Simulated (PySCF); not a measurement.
# UBP86/ANO-RCC-VDZP (sfX2C) run of C4H6B (SMILES C[B]C#CC)

Aim: the vertical ionisation energy of C4H6B at UBP86/ANO-RCC-VDZP (sfX2C), from 2 runs. The job is set up through a Python script.

The calculation is run with PySCF 2.14.0.

## Step 1: The structure to begin with

C4H6B has 11 atoms, charge 0, and is taken as a doublet. SMILES: `C[B]C#CC`. The coordinates come from a GFN2-xTB relaxation.

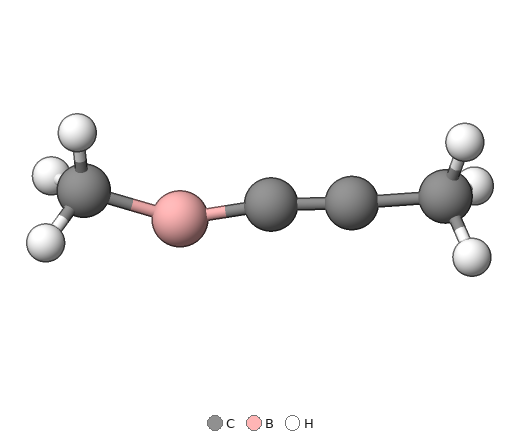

The structure, seen from a chosen angle (carbon grey, boron pink, hydrogen white).

## Step 2: The energy at UBP86/ANO-RCC-VDZP (sfX2C)

File calc.py:

```python
# C[B]C#CC
from pyscf import gto, dft

mol = gto.M(
    atom='''
C   -1.523370  -1.415910   1.835390
B   -0.367620  -0.978830   0.899370
C    0.169710  -0.067640  -0.049490
C    0.797850   0.610650  -0.868220
C    1.460410   1.458780  -1.825720
H   -1.184820  -1.526140   2.866470
H   -1.915920  -2.389140   1.538970
H   -2.365200  -0.717800   1.844550
H    0.874400   2.355000  -2.050380
H    2.434010   1.765410  -1.437980
H    1.620540   0.905610  -2.752950
''',
    basis='ano-rcc-vdzp',
    verbose=3,
    spin=1,
    max_memory=1860,
)

mf = dft.UKS(mol, xc='bp86')
mf = mf.sfx2c1e()
mf.conv_tol = 1e-10
mf.grids.level = 4
mf.kernel()
if not mf.converged:
    mf = mf.newton().run(mf.mo_coeff, mf.mo_occ)

etot = mf.e_tot
print('E(%s) = %.9f' % ('BP86', etot))
```

The run is started by

```sh
$ OMP_NUM_THREADS=1 python calc.py
```

The log of the run:

```text
WARN: HOMO -0.166937785691928 >= LUMO -0.166937785691927

converged SCF energy = -180.885624615093  <S^2> = 0.75756655  2S+1 = 2.0075523
E(BP86) = -180.885624615
```

It took 72 s on 1 thread of Arm Neoverse V1, shared host; peak memory 0.54 GiB.

## Step 3: The singlet cation at the same level

File input.xyz:

```xyz
11
C4H6B
C     -1.523370    -1.415910     1.835390
B     -0.367620    -0.978830     0.899370
C      0.169710    -0.067640    -0.049490
C      0.797850     0.610650    -0.868220
C      1.460410     1.458780    -1.825720
H     -1.184820    -1.526140     2.866470
H     -1.915920    -2.389140     1.538970
H     -2.365200    -0.717800     1.844550
H      0.874400     2.355000    -2.050380
H      2.434010     1.765410    -1.437980
H      1.620540     0.905610    -2.752950
```

File run.py:

```python
from pyscf import gto, dft

mol = gto.Mole()
mol.atom = 'input.xyz'
mol.charge = 1
mol.verbose = 4
mol.basis = 'ano-rcc-vdzp'
mol.max_memory = 1860
mol.build()

myscf = dft.RKS(mol, xc='bp86')
myscf = myscf.sfx2c1e()
myscf.grids.level = 4
myscf.conv_tol = 1e-10
myscf.kernel()
if not myscf.converged:
    myscf = myscf.newton().run(myscf.mo_coeff, myscf.mo_occ)

energy = myscf.e_tot
print('E = %.10f Eh' % energy)
```

The run is started by

```sh
$ OMP_NUM_THREADS=1 python run.py
```

The log of the run:

```text
PySCF version 2.14.0

[INPUT] num. atoms = 11
[INPUT] num. electrons = 34
[INPUT] charge = 1
[INPUT] spin (= nelec alpha-beta = 2S) = 0
[INPUT] symmetry False subgroup None
[INPUT] Mole.unit = angstrom
[INPUT] Symbol           X                Y                Z      unit          X                Y                Z       unit  Magmom
[INPUT]  1 C     -1.523370000000  -1.415910000000   1.835390000000 AA   -2.878752086379  -2.675682117033   3.468384431765 Bohr   0.0
[INPUT]  2 B     -0.367620000000  -0.978830000000   0.899370000000 AA   -0.694701117913  -1.849720622508   1.699562984650 Bohr   0.0
[INPUT]  3 C      0.169710000000  -0.067640000000  -0.049490000000 AA    0.320705420600  -0.127821075066  -0.093522545905 Bohr   0.0
[INPUT]  4 C      0.797850000000   0.610650000000  -0.868220000000 AA    1.507717988484   1.153961257966  -1.640698015870 Bohr   0.0
[INPUT]  5 C      1.460410000000   1.458780000000  -1.825720000000 AA    2.759774929576   2.756694675993  -3.450110780141 Bohr   0.0
[INPUT]  6 H     -1.184820000000  -1.526140000000   2.866470000000 AA   -2.238985306907  -2.883986627744   5.416843244282 Bohr   0.0
[INPUT]  7 H     -1.915920000000  -2.389140000000   1.538970000000 AA   -3.620564076577  -4.514820273243   2.908231813922 Bohr   0.0
[INPUT]  8 H     -2.365200000000  -0.717800000000   1.844550000000 AA   -4.469580229821  -1.356445412213   3.485694323066 Bohr   0.0
[INPUT]  9 H      0.874400000000   2.355000000000  -2.050380000000 AA    1.652376523320   4.450305023351  -3.874656651286 Bohr   0.0
[INPUT] 10 H      2.434010000000   1.765410000000  -1.437980000000 AA    4.599612284453   3.336141397568  -2.717388372602 Bohr   0.0
[INPUT] 11 H      1.620540000000   0.905610000000  -2.752950000000 AA    3.062376773903   1.711354875667  -5.202321534621 Bohr   0.0

nuclear repulsion = 122.664900204513
number of shells = 27
number of NR pGTOs = 430
number of NR cGTOs = 100
basis = ano-rcc-vdzp
ecp = {}

******** <class 'pyscf.x2c.sfx2c1e.sfX2C1eRKS'> ********
method = sfX2C1eRKS
initial guess = minao
damping factor = 0
level_shift factor = 0
DIIS = <class 'pyscf.scf.diis.CDIIS'>
diis_start_cycle = 1
diis_space = 8
diis_damp = 0
SCF conv_tol = 1e-10
SCF conv_tol_grad = None
SCF max_cycles = 50
direct_scf = True
direct_scf_tol = 1e-13
XC library pyscf.dft.libxc version 7.0.0
    S. Lehtola, C. Steigemann, M. J.T. Oliveira, and M. A.L. Marques.,  SoftwareX 7, 1–5 (2018)
XC functionals = bp86
    A. D. Becke.,  Phys. Rev. A 38, 3098 (1988)
    J. P. Perdew.,  Phys. Rev. B 33, 8822 (1986)
radial grids:
    Treutler-Ahlrichs [JCP 102, 346 (1995); DOI:10.1063/1.469408] (M4) radial grids

becke partition: Becke, JCP 88, 2547 (1988); DOI:10.1063/1.454033
pruning grids: <function nwchem_prune>
grids dens level: 4
symmetrized grids: False
atomic radii adjust function: <function treutler_atomic_radii_adjust>
small_rho_cutoff = 0

******** <class 'pyscf.x2c.sfx2c1e.SpinFreeX2CHelper'> ********
approx = 1e
xuncontract = 1
Set gradient conv threshold to 1e-05
Initial guess from minao.
tot grids = 236784
init E= -181.184985829886
  HOMO = -0.343508379067994  LUMO = -0.166937785691928  gap/eV = 4.80473
cycle= 1 E= -180.573363192146  delta_E= 0.612  |g|= 0.557  |ddm|= 4.59
  HOMO = -0.436102453855539  LUMO = -0.343862050751868  gap/eV = 2.50999
cycle= 2 E= -180.440619523753  delta_E= 0.133  |g|= 0.868  |ddm|= 1.28
  HOMO = -0.476113487824817  LUMO = -0.32641176554978  gap/eV = 4.07359
cycle= 3 E= -180.651016283152  delta_E= -0.21  |g|= 0.113  |ddm|= 0.899
  HOMO = -0.476132260438561  LUMO = -0.337021129031975  gap/eV = 3.78541
cycle= 4 E= -180.65084687126  delta_E= 0.000169  |g|= 0.124  |ddm|= 0.233
  HOMO = -0.478369213491037  LUMO = -0.337854810519673  gap/eV = 3.82359
cycle= 5 E= -180.655475910993  delta_E= -0.00463  |g|= 0.0278  |ddm|= 0.137
  HOMO = -0.478160725873681  LUMO = -0.337272069995416  gap/eV = 3.83378
cycle= 6 E= -180.655668152887  delta_E= -0.000192  |g|= 0.00787  |ddm|= 0.0273
  HOMO = -0.477157960278643  LUMO = -0.336555084280875  gap/eV = 3.82600
cycle= 7 E= -180.655685504702  delta_E= -1.74e-05  |g|= 0.00219  |ddm|= 0.00907
  HOMO = -0.47740257822433  LUMO = -0.336658397969966  gap/eV = 3.82984
cycle= 8 E= -180.655687103004  delta_E= -1.6e-06  |g|= 0.000486  |ddm|= 0.00255
  HOMO = -0.477405325879142  LUMO = -0.336662453218898  gap/eV = 3.82981
cycle= 9 E= -180.655687155138  delta_E= -5.21e-08  |g|= 0.000173  |ddm|= 0.000453
  HOMO = -0.477408290698262  LUMO = -0.33665554746982  gap/eV = 3.83008
cycle= 10 E= -180.655687163356  delta_E= -8.22e-09  |g|= 4.42e-05  |ddm|= 0.000196
  HOMO = -0.477409737715495  LUMO = -0.336659133950564  gap/eV = 3.83002
cycle= 11 E= -180.655687163927  delta_E= -5.71e-10  |g|= 2.25e-05  |ddm|= 7.75e-05
  HOMO = -0.477408468156998  LUMO = -0.3366575432092  gap/eV = 3.83003
cycle= 12 E= -180.655687164101  delta_E= -1.73e-10  |g|= 1.2e-06  |ddm|= 2.51e-05
  HOMO = -0.477408503827541  LUMO = -0.336657582557438  gap/eV = 3.83003
cycle= 13 E= -180.6556871641  delta_E= 1.14e-13  |g|= 1.58e-06  |ddm|= 2.86e-06
  HOMO = -0.47740846034858  LUMO = -0.33665756900403  gap/eV = 3.83003
Extra cycle  E= -180.655687164093  delta_E= 7.39e-12  |g|= 5.31e-06  |ddm|= 6.4e-06
converged SCF energy = -180.655687164093
E = -180.6556871641 Eh
```

Wall time 54 s (1 thread of Arm Neoverse V1, shared host); peak memory 0.51 GiB.

## Step 4: Summary of results

At UBP86/ANO-RCC-VDZP (sfX2C):

| quantity | value |
| --- | --- |
| doublet C4H6B: total energy | -180.88562 Eh |
| doublet C4H6B: dipole moment | 1.27 D |
| doublet C4H6B: HOMO energy (highest over α and β) | -3.22 eV |
| doublet C4H6B: LUMO energy (lowest over α and β) | -2.53 eV |
| doublet C4H6B: ⟨S²⟩ | 0.758 |
| singlet cation: total energy | -180.65569 Eh |
| singlet cation: HOMO energy | -12.99 eV |
| singlet cation: LUMO energy | -9.16 eV |
| singlet cation: HOMO–LUMO gap | 3.83 eV |
| vertical ionisation energy (to the singlet cation) | 6.257 eV |

Removing an electron at fixed nuclei costs 6.26 eV (604 kJ/mol). Only the singlet of the ionised species was computed; a triplet could lie lower. Mulliken charges (singlet cation) run from -0.02 on H6 to +0.34 on C1.
